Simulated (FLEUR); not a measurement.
# Collinear magnetic orders of CrCuO2 with FLEUR, part 2 of 3

A self-consistent run ends on one state, which hangs on the start. Several orders of CrCuO2 are started in FLEUR and their energies compared.

FLEUR MaX-R8.1; LDA (VWN) with U = 4.4 eV, J = 0.9 eV on Cr d and U = 6.9 eV, J = 0.9 eV on Cu d; all-electron FLAPW, Dirac cores, scalar-relativistic bands.

So far. Step 2 (Run 1 (ferro ++)): After 25 cycles the largest moment stands at 2.86 μB.

**3. Run 2 (antiferro q=(0,1/2,1/2) +-+-)**

An opposed order shows whether neighbours prefer unlike signs.

The cell is doubled to 8 atoms to hold this order. The mesh is halved along the doubled vector, so that both cells sample the same points. The k list default-1 (kpts.xml, not shown) is a Γ-centred 8×4×8 mesh.

inp.xml reads:

```
<?xml version="1.0" encoding="UTF-8" standalone="no"?>
<fleurInput fleurInputVersion="0.39">
   <comment>
      CrCuO2
   </comment>
   <calculationSetup>
      <cutoffs Kmax="4.4" Gmax="13.2" GmaxXC="13.2" numbands="0"/>
      <scfLoop itmax="130" minDistance="0.0001" maxIterBroyd="15" imix="Anderson" alpha="0.05" precondParam="0.0" spinf="2.0" sdNocoIR="T"/>
      <coreElectrons ctail="T" frcor="F" kcrel="0" coretail_lmax="0"/>
      <xcFunctional name="vwn" relativisticCorrections="F"/>
      <magnetism jspins="2"/>
      <soc l_soc="F" theta="0.0" phi="0.0" spav="F"/>
      <expertModes spex="0" secvar="F"/>
      <geometryOptimization l_f="F" forcealpha="1.0" forcemix="BFGS" epsdisp="0.00001" epsforce="0.00001"/>
      <ldaU l_linMix="F" mixParam="0.05" spinf="1.0"/>
   </calculationSetup>
   <cell>
      <bzIntegration valenceElectrons="74.0" mode="hist" fermiSmearingEnergy="0.00110248">
         <kPointListSelection listName="default-1"/>
         <xi:include xmlns:xi="http://www.w3.org/2001/XInclude" href="kpts.xml"> </xi:include>
      </bzIntegration>
      <xi:include xmlns:xi="http://www.w3.org/2001/XInclude" href="sym.xml"> </xi:include>
      <bulkLattice scale="1.0">
         <bravaisMatrix>
            <row-1>    2.8094558294428196     1.6220400793972072    10.7714389102200006</row-1>
            <row-2>   -5.6189116588856391     3.2440801587944144    21.5428778204400011</row-2>
            <row-3>   -2.8094558294428196    -1.6220400793972072    21.5428778204400011</row-3>
         </bravaisMatrix>
      </bulkLattice>
   </cell>
   <atomSpecies>
      <species name="Chromium (3.000" element="Cr" atomicNumber="24">
         <mtSphere radius="2.44" gridPoints="807" logIncrement="0.015"/>
         <atomicCutoffs lmax="10" lnonsphr="8"/>
         <electronConfig flipSpins="F">
            <coreConfig>(1s1/2) (2s1/2) (2p1/2) (2p3/2)</coreConfig>
            <valenceConfig>(3s1/2) (3p1/2) (3p3/2) (4s1/2) (3d3/2) (3d5/2)</valenceConfig>
            <stateOccupation state="(4s1/2)" spinUp="0.5" spinDown="0.5"/>
            <stateOccupation state="(3d3/2)" spinUp="1.0" spinDown="1.0"/>
            <stateOccupation state="(3d5/2)" spinUp="3.0" spinDown="0.0"/>
         </electronConfig>
         <energyParameters s="4" p="4" d="3" f="4"/>
         <ldaU l="2" U="4.4" J="0.9" l_amf="F"/>
         <lo type="SCLO" l="0" n="3" eDeriv="0"/>
         <lo type="SCLO" l="1" n="3" eDeriv="0"/>
      </species>
      <species name="Chromium (-3.000" element="Cr" atomicNumber="24">
         <mtSphere radius="2.44" gridPoints="807" logIncrement="0.015"/>
         <atomicCutoffs lmax="10" lnonsphr="8"/>
         <electronConfig flipSpins="F">
            <coreConfig>(1s1/2) (2s1/2) (2p1/2) (2p3/2)</coreConfig>
            <valenceConfig>(3s1/2) (3p1/2) (3p3/2) (4s1/2) (3d3/2) (3d5/2)</valenceConfig>
            <stateOccupation state="(4s1/2)" spinUp="0.5" spinDown="0.5"/>
            <stateOccupation state="(3d3/2)" spinUp="1.0" spinDown="1.0"/>
            <stateOccupation state="(3d5/2)" spinUp="0.0" spinDown="3.0"/>
         </electronConfig>
         <energyParameters s="4" p="4" d="3" f="4"/>
         <ldaU l="2" U="4.4" J="0.9" l_amf="F"/>
         <lo type="SCLO" l="0" n="3" eDeriv="0"/>
         <lo type="SCLO" l="1" n="3" eDeriv="0"/>
      </species>
      <species name="Copper (Cu1.001" element="Cu" atomicNumber="29">
         <mtSphere radius="2.17" gridPoints="717" logIncrement="0.017"/>
         <atomicCutoffs lmax="8" lnonsphr="6"/>
         <electronConfig flipSpins="F">
            <coreConfig>(1s1/2) (2s1/2) (2p1/2) (2p3/2) (3s1/2) (3p1/2) (3p3/2)</coreConfig>
            <valenceConfig>(4s1/2) (3d3/2) (3d5/2)</valenceConfig>
            <stateOccupation state="(4s1/2)" spinUp="1.0" spinDown="0.0"/>
         </electronConfig>
         <energyParameters s="4" p="4" d="3" f="4"/>
         <ldaU l="2" U="6.9" J="0.9" l_amf="F"/>
      </species>
      <species name="Copper (Cu-1.001" element="Cu" atomicNumber="29">
         <mtSphere radius="2.17" gridPoints="717" logIncrement="0.017"/>
         <atomicCutoffs lmax="8" lnonsphr="6"/>
         <electronConfig flipSpins="F">
            <coreConfig>(1s1/2) (2s1/2) (2p1/2) (2p3/2) (3s1/2) (3p1/2) (3p3/2)</coreConfig>
            <valenceConfig>(4s1/2) (3d3/2) (3d5/2)</valenceConfig>
            <stateOccupation state="(4s1/2)" spinUp="0.0" spinDown="1.0"/>
         </electronConfig>
         <energyParameters s="4" p="4" d="3" f="4"/>
         <ldaU l="2" U="6.9" J="0.9" l_amf="F"/>
      </species>
      <species name="Oxygen (O)" element="O" atomicNumber="8">
         <mtSphere radius="1.23" gridPoints="407" logIncrement="0.026"/>
         <atomicCutoffs lmax="6" lnonsphr="4"/>
         <electronConfig flipSpins="F">
            <coreConfig>(1s1/2)</coreConfig>
            <valenceConfig>(2s1/2) (2p1/2) (2p3/2)</valenceConfig>
            <stateOccupation state="(2p1/2)" spinUp="0.666667" spinDown="0.666667"/>
            <stateOccupation state="(2p3/2)" spinUp="1.333333" spinDown="1.333333"/>
         </electronConfig>
         <energyParameters s="2" p="2" d="3" f="4"/>
      </species>
   </atomSpecies>
   <atomGroups>
      <atomGroup species="Chromium (3.000">
         <relPos label="                   1">1.000/2.000 .0000000000 1.000/2.000</relPos>
         <force calculate="T" relaxXYZ="TTT"/>
      </atomGroup>
      <atomGroup species="Chromium (-3.000">
         <relPos label="                   2">1.000/2.000 1.000/2.000 1.000/2.000</relPos>
         <force calculate="T" relaxXYZ="TTT"/>
      </atomGroup>
      <atomGroup species="Copper (Cu1.001">
         <relPos label="                   3">.0000000000 .0000000000 .0000000000</relPos>
         <force calculate="T" relaxXYZ="TTT"/>
      </atomGroup>
      <atomGroup species="Copper (Cu-1.001">
         <relPos label="                   4">.0000000000 1.000/2.000 .0000000000</relPos>
         <force calculate="T" relaxXYZ="TTT"/>
      </atomGroup>
      <atomGroup species="Oxygen (O)">
         <relPos label="                   5">.1079200000 .0000000000 .1079200000</relPos>
         <relPos label="                   7">-.1079200000 .0000000000 -.1079200000</relPos>
         <force calculate="T" relaxXYZ="TTT"/>
      </atomGroup>
      <atomGroup species="Oxygen (O)">
         <relPos label="                   6">.1079200000 1.000/2.000 .1079200000</relPos>
         <relPos label="                   8">-.1079200000 1.000/2.000 -.1079200000</relPos>
         <force calculate="T" relaxXYZ="TTT"/>
      </atomGroup>
   </atomGroups>
   <output dos="F" band="F" slice="F">
      <bandDOS minEnergy="-.5*Htr" maxEnergy="0.5*Htr" sigma="0.015" storeEVData="T"/>
      <plotting iplot="0" polar="F">
         <plot TwoD="T" vec1="  1.0  0.0  0.0" vec2="  0.0  1.0  0.0" vec3="  0.0  0.0  1.0" zero="  0.0  0.0  0.0" file="plot"/>
      </plotting>
      <moessbauerParams electricFieldGradient="F" isomerShift="F" coreHyperfine="F" valenceHyperfine="F"/>
   </output>
</fleurInput>
```

crystal.txt reads:

```
CrCuO2
&input film=F cartesian=F /
1.48670000000  0.85834664520  5.70000000000
-2.97340000000  1.71669329040  11.40000000000
-1.48670000000  -0.85834664520  11.40000000000
1.8897261246
1.0 1.0 1.0

8
24 0.50000000000  0.00000000000  0.50000000000 : 3.000
24 0.50000000000  0.50000000000  0.50000000000 : -3.000
29 0.00000000000  0.00000000000  0.00000000000 : 1.001
29 0.00000000000  0.50000000000  0.00000000000 : -1.001
8 0.10792000000  0.00000000000  0.10792000000
8 0.10792000000  0.50000000000  0.10792000000
8 0.89208000000  0.00000000000  0.89208000000
8 0.89208000000  0.50000000000  0.89208000000

&kpt div1=8 div2=4 div3=8 gamma=T /
```

The run is started by

```
> OMP_NUM_THREADS=1 inpgen -f crystal.txt > inpgen.log  # inp.xml is then edited as shown
> OMP_NUM_THREADS=1 mpirun -n 4 fleur_MPI > fleur.log
```

Log:

```text
[banner, memory and clock lines left out]
Welcome to FLEUR        (www.flapw.de)
      MaX-Release 8.1          (www.max-centre.eu)

 ========== k-point set info ==========
 Selected k-point list: default-1
 k-point list type: mesh
 8 x 4 x 8
 Number of k points: 132

 [... set-up left out ...]
 no density matrix found ... skipping LDA+U
 Reset of history
 Iteration:     1   Distance:      43.91434577 me/bohr^3
 Iteration:     2   Distance:      33.04984652 me/bohr^3
 Iteration:     3   Distance:      28.63634737 me/bohr^3
 Iteration:     4   Distance:      16.16616592 me/bohr^3
 Iteration:     5   Distance:      18.93706684 me/bohr^3
 Iteration:     6   Distance:       4.87980594 me/bohr^3
 Iteration:     7   Distance:       3.68478970 me/bohr^3
 Iteration:     8   Distance:       2.03778078 me/bohr^3
[... lines left out ...]
 Iteration:    13   Distance:       0.21243596 me/bohr^3
 Iteration:    14   Distance:       0.08176325 me/bohr^3
 Iteration:    15   Distance:       0.05270539 me/bohr^3
 Iteration:    16   Distance:       0.01220504 me/bohr^3
 Iteration:    17   Distance:       0.01187373 me/bohr^3
 Iteration:    18   Distance:       0.00992054 me/bohr^3

--- out.xml (last complete iteration) ---
<iteration numberForCurrentRun="   18" overallNumber="   18">
         [... left out ...]
         <bandgap value="2.5249384556" units="eV"/>
         <sumValenceSingleParticleEnergies value="-22.3898410478" units="Htr"/>
         <FermiEnergy value="0.2354716172" units="Htr"/>
         [... left out ...]
         <magneticMomentsInMTSpheres units="muBohr">
            <globalMagMoment atomType="1" vec="0.00000   0.00000   2.81091"/>
            <globalMagMoment atomType="2" vec="0.00000   0.00000  -2.81091"/>
            <globalMagMoment atomType="3" vec="0.00000   0.00000   0.00612"/>
            <globalMagMoment atomType="4" vec="0.00000   0.00000  -0.00612"/>
            <globalMagMoment atomType="5" vec="0.00000   0.00000  -0.00049"/>
            <globalMagMoment atomType="6" vec="0.00000   0.00000   0.00049"/>
         </magneticMomentsInMTSpheres>
         [... left out ...]
         <totalEnergy value="    -5701.7097733396" units="Htr">
            <sumOfEigenvalues value="    -3259.4824168129">
               <coreElectrons value="-3237.0925757651"/>
               <valenceElectrons value="-22.3898410478"/>
            </sumOfEigenvalues>
         [... left out ...]
            <freeEnergy value="-5701.7097733396"/>
            <extrapolationTo0K value="-5701.7097733396"/>
         </totalEnergy>
         [... left out ...]
         <ldaUDensityMatrixConvergence>
            <distance spin="1" distance="0.000782"/>
            <distance spin="2" distance="0.000782"/>
         </ldaUDensityMatrixConvergence>
         <densityConvergence units="me/bohr^3">
            <chargeDensity spin="1" distance="0.0053590976"/>
            <chargeDensity spin="2" distance="0.0053590975"/>
            <overallChargeDensity distance="0.0040574183"/>
            <spinDensity distance="0.0099205375"/>
         </densityConvergence>
      </iteration>
```

Run time: 11 min. Hardware: 4 MPI ranks of Intel Xeon Platinum 8488C (Sapphire Rapids), shared host; peak memory 1 GiB.

The run was cut off at its time limit.

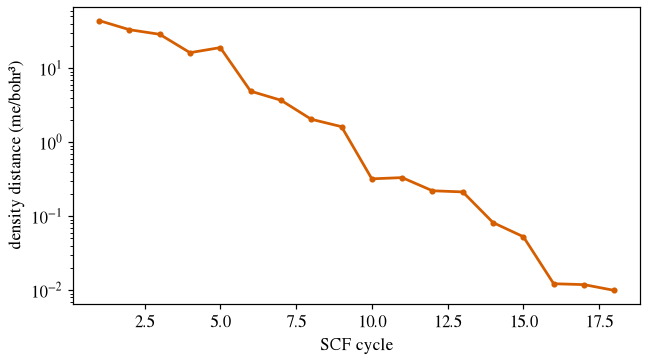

Distance of input and output densities by cycle.

After 18 cycles the density distance stands at 0.0099 me/bohr³, still falling.

**4. Run 3 (antiferro q=(0,0,1/2) +-+-)**

An opposed order shows whether neighbours prefer unlike signs.

The cell is doubled to 8 atoms to hold this order. The mesh is halved along the doubled vector, so that both cells sample the same points. The k list default-1 (kpts.xml, not shown) is a Γ-centred 8×8×4 mesh. The seed on Cu dies away in this run, so the pattern is judged on the other seeded atoms.

inp.xml: that of step 3 with these lines changed.

```diff
@@ -25,4 +25,4 @@
             <row-1>    2.8094558294428196     1.6220400793972072    10.7714389102200006</row-1>
-            <row-2>   -5.6189116588856391     3.2440801587944144    21.5428778204400011</row-2>
-            <row-3>   -2.8094558294428196    -1.6220400793972072    21.5428778204400011</row-3>
+            <row-2>   -2.8094558294428196     1.6220400793972072    10.7714389102200006</row-2>
+            <row-3>    0.0000000000000000    -6.4881603175888287    21.5428778204400011</row-3>
          </bravaisMatrix>
@@ -97,3 +97,3 @@
       <atomGroup species="Chromium (3.000">
-         <relPos label="                   1">1.000/2.000 .0000000000 1.000/2.000</relPos>
+         <relPos label="                   1">1.000/2.000 1.000/2.000 1.000/4.000</relPos>
          <force calculate="T" relaxXYZ="TTT"/>
@@ -101,3 +101,3 @@
       <atomGroup species="Chromium (-3.000">
-         <relPos label="                   2">1.000/2.000 1.000/2.000 1.000/2.000</relPos>
+         <relPos label="                   2">1.000/2.000 1.000/2.000 -1.000/4.000</relPos>
          <force calculate="T" relaxXYZ="TTT"/>
@@ -109,3 +109,3 @@
       <atomGroup species="Copper (Cu-1.001">
-         <relPos label="                   4">.0000000000 1.000/2.000 .0000000000</relPos>
+         <relPos label="                   4">.0000000000 .0000000000 1.000/2.000</relPos>
          <force calculate="T" relaxXYZ="TTT"/>
@@ -113,4 +113,3 @@
       <atomGroup species="Oxygen (O)">
-         <relPos label="                   5">.1079200000 .0000000000 .1079200000</relPos>
-         <relPos label="                   7">-.1079200000 .0000000000 -.1079200000</relPos>
+         <relPos label="                   5">.1079200000 .1079200000 .0539600000</relPos>
          <force calculate="T" relaxXYZ="TTT"/>
@@ -118,4 +117,11 @@
       <atomGroup species="Oxygen (O)">
-         <relPos label="                   6">.1079200000 1.000/2.000 .1079200000</relPos>
-         <relPos label="                   8">-.1079200000 1.000/2.000 -.1079200000</relPos>
+         <relPos label="                   6">.1079200000 .1079200000 -.4460400000</relPos>
+         <force calculate="T" relaxXYZ="TTT"/>
+      </atomGroup>
+      <atomGroup species="Oxygen (O)">
+         <relPos label="                   7">-.1079200000 -.1079200000 .4460400000</relPos>
+         <force calculate="T" relaxXYZ="TTT"/>
+      </atomGroup>
+      <atomGroup species="Oxygen (O)">
+         <relPos label="                   8">-.1079200000 -.1079200000 -.0539600000</relPos>
          <force calculate="T" relaxXYZ="TTT"/>
```

crystal.txt reads:

```
CrCuO2
&input film=F cartesian=F /
1.48670000000  0.85834664520  5.70000000000
-1.48670000000  0.85834664520  5.70000000000
0.00000000000  -3.43338658080  11.40000000000
1.8897261246
1.0 1.0 1.0

8
24 0.50000000000  0.50000000000  0.25000000000 : 3.000
24 0.50000000000  0.50000000000  0.75000000000 : -3.000
29 0.00000000000  0.00000000000  0.00000000000 : 1.001
29 0.00000000000  0.00000000000  0.50000000000 : -1.001
8 0.10792000000  0.10792000000  0.05396000000
8 0.10792000000  0.10792000000  0.55396000000
8 0.89208000000  0.89208000000  0.44604000000
8 0.89208000000  0.89208000000  0.94604000000

&kpt div1=8 div2=8 div3=4 gamma=T /
```

Log:

```text
[banner, memory and clock lines left out]
Welcome to FLEUR        (www.flapw.de)
      MaX-Release 8.1          (www.max-centre.eu)

 ========== k-point set info ==========
 Selected k-point list: default-1
 k-point list type: mesh
 0 x 0 x 0
 Number of k points: 80

 [... set-up left out ...]
 no density matrix found ... skipping LDA+U
 Reset of history
 Iteration:     1   Distance:      43.90627046 me/bohr^3
 Iteration:     2   Distance:      33.05322497 me/bohr^3
 Iteration:     3   Distance:      28.63816324 me/bohr^3
 Iteration:     4   Distance:      16.16104301 me/bohr^3
[...]
(-0.00002,-0.00043) (-0.00006,+0.00000) (+0.00000,+0.00006) (+0.95148,+0.00000) (-0.00007,+0.00000)
               (+0.00001,+0.00000) (-0.00002,+0.00043) (-0.00005,+0.00001) (-0.00007,+0.00000) (+0.93583,+0.00000)
            </densityMatrixFor>
            <densityMatrixFor spin="2" atomType="4" uIndex="4" l="2" U="6.90000000" J="0.90000000">
               (+0.93583,+0.00000) (+0.00007,+0.00000) (-0.00005,-0.00001) (+0.00002,+0.00043) (+0.00001,+0.00000)
               (+0.00007,+0.00000) (+0.95148,+0.00000) (+0.00000,+0.00006) (-0.00006,+0.00000) (+0.00002,-0.00043)
[... rest left out ...]
```

Elapsed: 12 min, on 4 MPI ranks; peak memory 1.1 GiB; 47 min of CPU time.

Spin moment in the muffin-tin sphere by atom:

```tsv
atom	spin moment in the muffin-tin sphere (μB)
Cr1	2.81
Cr2	-2.81
Cu3	0.00
Cu4	0.00
O5	0.00
O6	0.00
O7	0.00
O8	0.00
```

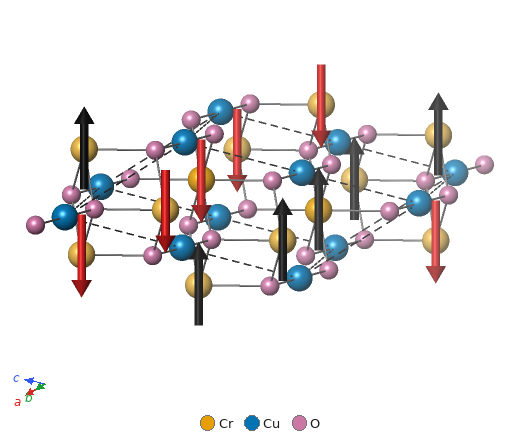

Spin moment in the muffin-tin sphere as arrows, the longest 2.81 μB. Up and down stand for the sign. Arrows give size and sign along the axis of quantisation, drawn up and down the page. The two directions have two colours. Some periodic images of atoms are drawn too.

This step gave:

| Property | Result |
| --- | --- |
| free energy | -155151.4263 eV |
| program's band gap on this mesh (in a metal only a level spacing) | 2.472 eV |
| magnetization | 0 μB |
| final state | antiferromagnetic |

It lies 1.87 meV a seeded atom under the first start, and its largest moment is 2.81 μB against 2.86 μB.

**5. Energies of the orders**

Free energies are divided by the number of seeded atoms, so that cells of unlike size compare. The count holds Cu, whose seed died away. Wavevectors q in the names are fractions of the primitive cell's reciprocal vectors.

Orders:

```tsv
start	final state	typed order kept	energy over the lowest (meV a seeded atom)	largest sphere moment (μB)	net moment (μB a primitive cell)	mesh matched	CPU time (s)
ferro ++	ferromagnetic	yes	1.868	2.86	3	yes	301.1
antiferro q=(0,0,1/2) +-+-	antiferromagnetic	yes	0	2.811	0	yes	2795
```

(Part 2 of 3 ends here.)

[Logs and program files are shortened in this print: banners, set-up blocks, solver, clock and traceback lines can be left out without a mark of their own.]

[Logs are printed without paths, hosts, clocks, repeated set-up lines and the standing remarks that a program may print on its own settings, such as how far it seeks lower states.]

[Hosts, paths, dates, database ids (printed as entryN), source tags and the programs' standing remarks are cut or masked in the printed files.]

[Where a cell is said to come from a database of computed structures, the database is the Materials Project.]
